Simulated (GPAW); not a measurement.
# Bands of SnO₂ along high-symmetry lines

A slab with the composition SnO₂, 12.9 Å thick, a = 3.187 Å and b = 6.701 Å in the plane. The plot shows bands taken from a PBE calculation by GPAW (a plane-wave cutoff of 500 eV and 10 × 4 × 1 k-points). Dots are the computed points. Zero is the top of the valence band.

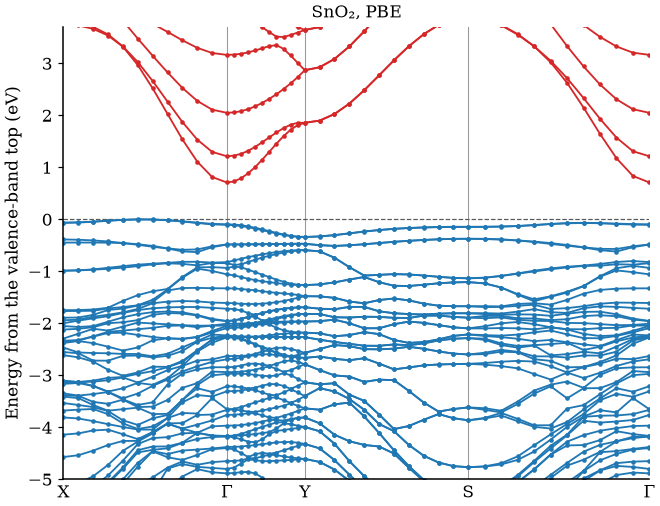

**Where on the path is the highest filled state?** Between X and Γ (about 45 % of the way from X).

**Where does the lowest empty state lie?** At Γ.

**Is the gap on this path direct, and how large is it?** Indirect, 0.71 eV; the smallest vertical gap is 0.80 eV.

Spin–orbit coupling is left out.

The run (GPAW, SCF and bands, PBE, SnO2, 24 atoms, k-mesh 10×4×1, cutoff 500 eV) took 34 min on 8 MPI ranks of Arm Neoverse N1, shared host.
